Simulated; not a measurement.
**Run report: Rh, single-point calculation**

- system: Rh (P6₃/mmc, 4 atoms in the cell)
- method: DFT, PBE, plane waves, PAW, no spin polarisation

The structure was made by swapping elements on the sites of another compound; it need not be a known phase. Figures and captions count atoms from 1; the log counts them from 0 in places.

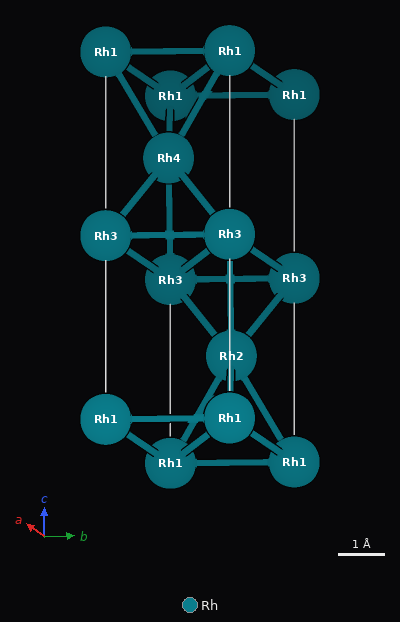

Fig. 1: The structure as given in the input (ball-and-stick view of the cell of the calculation, seen at an oblique angle; atoms are numbered from 1 in the order of the input). An atom can appear more than once, as a periodic image. Near neighbours in the periodic cell (some may lie outside the picture): Rh has 12 Rh at 2.71 Å.

Input:
```yaml
crystal:
  lattice:
    - [2.7109178637, 0.0, 0.0]
    - [-1.3554589319, 2.3477237376, 0.0]
    - [0.0, 0.0, 8.8424999196]
  atoms:
    - { symbol: Rh, position: [0.0, 0.0, 0.0] }
    - { symbol: Rh, position: [0.3333333333, 0.6666666667, 0.25] }
    - { symbol: Rh, position: [0.0, 0.0, 0.5] }
    - { symbol: Rh, position: [0.6666666667, 0.3333333333, 0.75] }
basis:
  ecutwfc: 420
kpoints:
  mp_grid: { grid: [18, 18, 6] }
hamiltonian:
  xc: pbe
scf:
  occupations: { method: methfessel_paxton, width: 0.001 }
  convergence: { dr2_threshold: 1.0e-09 }
  mixing: { algorithm: broyden, beta: 0.3 }
output:
  forces: true
  eigenvalues: true
  stress: true
```

Run on 1 thread of Arm Neoverse N1, 16 GiB of memory available, shared host.

Launch command:
```bash
dft run input.yaml --threads 1 --pin off --max-ram 2560MiB --backend cpu --events-out ev --progress --plain --runs-dir out
```

The program's output:
```
Warning: output.stress: scf.convergence.dr2_threshold = 1e-9 eV is looser than the 4e-10 eV advised for a printed stress (1e-10 eV for each atom of the cell: 4). What an SCF threshold leaves in a stress goes as its square root, and in the free energy as the threshold itself, and one threshold admits the most on a small cell: of the crystals measured, under no hybrid functional and no lock of the moments, on runs that ended without the residual-converged pass, on stresses that held no estimate of that error, the worst erred by over 100 MPa in a component at 1e-7 eV an atom and by under 5 at 1e-10. Set scf.convergence.dr2_threshold to 4e-10 eV or tighter. The threshold is an SCF's pass mark: one that does not reach it within its budget of iterations ends unconverged, or closes short of it on a stop that the run arms, and scf.convergence.dr2_threshold's page says what that costs each kind of run
Engine: dft, aarch64-unknown-linux-gnu
Pseudopotentials: kind: paw
Pseudopotential: Rh, paw, valence charge 17, recommended cutoff 420 eV (normal), Rh.paw
Functional definition: PBE
  parameter kappa = 0.804
  parameter beta = 0.06672455060314922
  exchange = pbe_x(kappa = kappa, mu = beta*pi^2/3)
  correlation = pbe_c(beta = beta)
Crystal: 4 atoms, lattice volume = 56.278 Å³
Basis set: ecut = 420 eV, 1091 PW (Γ), exchange–correlation on 40×40×120 points (8 copies of the dense FFT grid, shifted against one another)
Bands: 41, of which v1, the nominal top of the filled ones, is band 34 counted from 1 (33 counted from 0)
Symmetry: 24 space group operations
Space group: P63/mmc (ITA 194), of the structure as read, at distance tolerance 3.8e-5 Å
k-points: 148 of 1944
Non-local potential: Rh, projectors of the file, l = 0: 3, l = 1: 2, l = 2: 2, l = 3: 1
PAW form: soft (Blöchl's): semilocal exchange-correlation on the pseudo side does not see the compensation charge
PAW one-centre angular grid: Rh, 590 points (default); XC on 64 Gauss nodes
Initial density: superposition of atomic densities (neutral atoms: chi_scale 0, normalization atom), corrected by the library's trained network
Initial wavefunctions: pseudopotential atomic-orbital guess
Functional: x = pbe(κ = 0.804, μ = 0.2195149727645171), c = pbe(β = 0.06672455060314922)
SCF iter   1: F=—  HF=-25611.474917 eV  |F-HF|=—  |Δ(HF+E_count)|=         —  Δρ=6.04e-3  dr2=3.34e-3  ethr=1.77e-3  ⟨swp⟩=5.5  Hψ=20508  notcnv=0
preconditioner: auto → Resta (q_TF=auto, 2.816 Å⁻¹)  ε∞=22.8  [insulator: Δε(μ)=0.007 eV  Ē_g=6.361 eV  σ=0.001 eV  W_gap=0.77  n_scr=24 (ndim 8)  ℏωp=29.7 eV  f_vac=0.000  D(μ)=10.19/eV (n_scr^D=190)  ε∞_Penn≈22.8]
SCF iter   2: F=—  HF=-25611.478235 eV  |F-HF|=—  |Δ(HF+E_count)|=   3.32e-3  S|Δr|=    0.00e0  Δρ=4.36e-3  dr2=1.69e-3  ethr=4.92e-6  ⟨swp⟩=2.4  Hψ=11050  notcnv=0  defer=199  κ⁻¹=1.0e0(r=1)
SCF iter   3: F=—  HF=-25611.478834 eV  |F-HF|=—  |Δ(HF+E_count)|=   6.00e-4  S|Δr|=    0.00e0  Δρ=1.75e-3  dr2=3.45e-4  ethr=2.48e-6  ⟨swp⟩=2.0  Hψ=6690  notcnv=0  defer=199  κ⁻¹=3.5e-1(r=2)
SCF iter   4: F=—  HF=-25611.479058 eV  |F-HF|=—  |Δ(HF+E_count)|=   2.24e-4  S|Δr|=    0.00e0  Δρ=3.93e-4  dr2=1.97e-5  ethr=5.08e-7  ⟨swp⟩=2.7  Hψ=9270  notcnv=0  defer=199  κ⁻¹=1.4e-2(r=3)
SCF iter   5: F=—  HF=-25611.479061 eV  |F-HF|=—  |Δ(HF+E_count)|=   2.72e-6  S|Δr|=    0.00e0  Δρ=2.54e-4  dr2=8.12e-6  ethr=2.89e-8  ⟨swp⟩=1.1  Hψ=5884  notcnv=0  defer=199  κ⁻¹=2.1e-3(r=4)
SCF iter   6: F=—  HF=-25611.479065 eV  |F-HF|=—  |Δ(HF+E_count)|=   3.74e-6  S|Δr|=    0.00e0  Δρ=6.47e-5  dr2=7.70e-7  ethr=1.19e-8  ⟨swp⟩=2.2  Hψ=9426  notcnv=0  defer=199  κ⁻¹=4.4e-5(r=5)
SCF iter   7: F=—  HF=-25611.479066 eV  |F-HF|=—  |Δ(HF+E_count)|=   7.68e-7  S|Δr|=    0.00e0  Δρ=1.67e-5  dr2=6.91e-8  ethr=1.13e-9  ⟨swp⟩=2.1  Hψ=8280  notcnv=0  defer=199  κ⁻¹=5.1e-6(r=6)
SCF iter   8: F=—  HF=-25611.479066 eV  |F-HF|=—  |Δ(HF+E_count)|=   1.49e-8  S|Δr|=    0.00e0  Δρ=9.31e-6  dr2=2.38e-8  ethr=1.02e-10  ⟨swp⟩=1.1  Hψ=5985  notcnv=0  defer=199  κ⁻¹=1.1e-6(r=7)
SCF iter   9: F=—  HF=-25611.479066 eV  |F-HF|=—  |Δ(HF+E_count)|=   8.59e-9  S|Δr|=    0.00e0  Δρ=4.11e-6  dr2=6.27e-9  ethr=3.50e-11  ⟨swp⟩=2.0  Hψ=10110  notcnv=0  defer=199  κ⁻¹=3.0e-8(r=8)
SCF iter  10: F=-25611.479066 eV  HF=-25611.479066 eV  |F-HF|=2.91e-11  |Δ(HF+E_count)|=  9.39e-10  S|Δr|=    0.00e0  Δρ=1.10e-6  dr2=2.54e-10  ethr=1.47e-12  ⟨swp⟩=5.9  Hψ=24821  notcnv=0
SCF 1 converged in 10 iterations: F = -25611.479066 eV  dr2 = 2.54e-10
  greatest PAW one-centre occupation: 1.000 electrons in one spin orbital (limit 2), on the Rh atom at site 2 (counted from 0), in its partial waves of l = 0
```

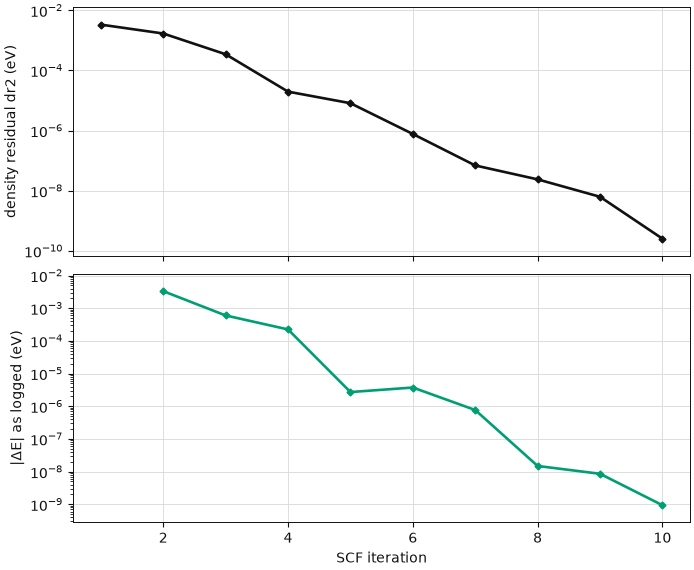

Fig. 2: Convergence of the self-consistent field: density residual dr2 and size of the energy change against the SCF iteration. The residual falls at every step.

```
SCF converged after 10 iterations
Stability not checked: this state was not tested for a lower state beside it, because cold or Methfessel-Paxton smearing, or corrected tetrahedra, fill the levels in a way that the test cannot read (fill_not_monotonic; see scf.lower_state_search)
Free energy (F): -25611.479066 eV
Harris-Foulkes:  -25611.479066 eV  (|F-HF|=2.91e-11)
Internal energy: -25611.479065 eV  (E = F + TS)
E sigma→0 (E₀):  -25611.479066 eV
Entropy (-TS):   -0.000001 eV (-0.000 meV/atom)
Fermi energy:    21.768144 eV
--- Per-component energies (eV) ---
  E_band       = -379.068993
  E_kinetic    = 2291.195560
  E_local      = -6366.988770  (includes V_loc(G=0)·N_el)
  E_nonlocal   = 1418.267999
  E_hartree    = 2237.992201
  E_xc         = -886.969650
  E_vxc        = -1113.425242  (∫ρ·V_xc dr)
  E_paw        = -14347.464848  (= ΣΔE_a)
  E_vpaw       = -1084.105223  (= ΣTr[D̂ρ^β])
  E_aug_tail   = 0.003459  (compensation charges beyond the density's cutoff)
  E_ewald      = -9957.515016
  E_smearing   = -0.000001  (= −TS)
  E_closure    = -0.000000  (closes the sum)
  Σ components = -25611.479066   (vs F -25611.479066, Δ=0.00e0)
--- Forces (eV/Å), atoms counted from 1 ---
  atom   1  Rh     0.00000000     0.00000000     0.00000000
  atom   2  Rh    -0.00000000    -0.00000000     0.00000000
  atom   3  Rh     0.00000000     0.00000000     0.00000000
  atom   4  Rh     0.00000000     0.00000000     0.00000000
  max |Σ_I F_I| component: 4.63e-18 eV/Å
--- Stress (GPa, compression-positive) ---
       -0.102763       0.000000       0.000000
        0.000000      -0.102763       0.000000
        0.000000       0.000000       0.013407
  P = ⅓ Tr σ = -0.0640 GPa (-0.640 kbar)
--- Band table (eV; the first three rows and the last of 148) ---
  k-point 0: bands = ["-57.0669", "-57.0262", "-57.0024", "-56.9614", "-25.2409", "-24.9132", "-24.8996", "-24.6607", "-24.6607", "-24.6257", "-24.6257", "-24.5970", "-24.5970", "-24.5617", "-24.5617", "-24.5611", "13.9422", "15.7103", "15.7303", "15.8049", "18.6426", "18.6819", "18.6972", "18.6972", "18.7442", "18.7442", "18.7703", "19.1081", "19.1081", "19.2204", "19.2204", "20.3623", "20.3623", "20.9297", "20.9297", "21.4211", "21.4211", "22.1672", "22.1672", "22.5028", "30.1305"]
  k-point 1: bands = ["-57.0652", "-57.0322", "-56.9965", "-56.9631", "-25.2296", "-24.9942", "-24.8179", "-24.6592", "-24.6592", "-24.6302", "-24.6302", "-24.5925", "-24.5925", "-24.5731", "-24.5632", "-24.5632", "14.0113", "15.3665", "15.8216", "15.9155", "18.4720", "18.7164", "18.7164", "18.7418", "18.7666", "18.7666", "19.0756", "19.0756", "19.1242", "19.1836", "19.1836", "20.4068", "20.4068", "20.8898", "20.8898", "21.4856", "21.4856", "22.1245", "22.1245", "22.2305", "30.4817"]
  k-point 2: bands = ["-57.0603", "-57.0426", "-56.9860", "-56.9681", "-25.1967", "-25.0750", "-24.7351", "-24.6547", "-24.6547", "-24.6390", "-24.6390", "-24.6080", "-24.5837", "-24.5837", "-24.5678", "-24.5678", "14.2137", "14.9387", "15.8670", "15.9604", "18.4723", "18.6639", "18.7697", "18.7697", "18.8229", "18.8229", "19.0047", "19.0047", "19.0924", "19.0924", "19.8340", "20.5193", "20.5193", "20.7905", "20.7905", "21.5466", "21.6423", "21.6423", "22.0047", "22.0047", "31.4017"]
  k-point 147: bands = ["-56.9501", "-56.9501", "-56.9263", "-56.9263", "-25.0821", "-25.0821", "-25.0631", "-25.0631", "-24.9576", "-24.9576", "-24.9531", "-24.9531", "-24.7409", "-24.7409", "-24.7364", "-24.7364", "16.7452", "16.7452", "17.3051", "17.3051", "17.6330", "17.6330", "17.8234", "17.8234", "18.6903", "18.6903", "18.6972", "18.6972", "20.0456", "20.0456", "20.7220", "20.7220", "21.8817", "21.8817", "22.1211", "22.1211", "28.5052", "28.5052", "28.6793", "28.6793", "29.3698"]
```

Results in brief:

```json
{"quantity": "outcome", "value": "converged"}
{"quantity": "space group (tolerance 0.01 Å)", "value": "P6₃/mmc (194)"}
{"quantity": "electrons treated", "value": "68"}
{"quantity": "free energy", "value": "−25611.4791 eV"}
{"quantity": "Fermi energy", "value": "21.768 eV"}
{"quantity": "gap on the k-point mesh", "value": "none (metallic)"}
{"quantity": "pressure", "value": "−0.06 GPa"}
{"quantity": "largest force (length of the vector)", "value": "under 0.001 eV/Å"}
{"quantity": "wall time", "value": "31 s"}
{"quantity": "peak memory", "value": "0.47 GiB"}
```

Notes:

Settings chosen away from the usual ones: scf.convergence.dr2_threshold set to 1e-09; scf.mixing.algorithm set to broyden; scf.mixing.beta set to 0.3; scf.occupations.method set to methfessel_paxton (from gaussian); scf.occupations.width set to 0.001 (from 0.1). The program warns: the SCF threshold is looser than advised for the printed stress.
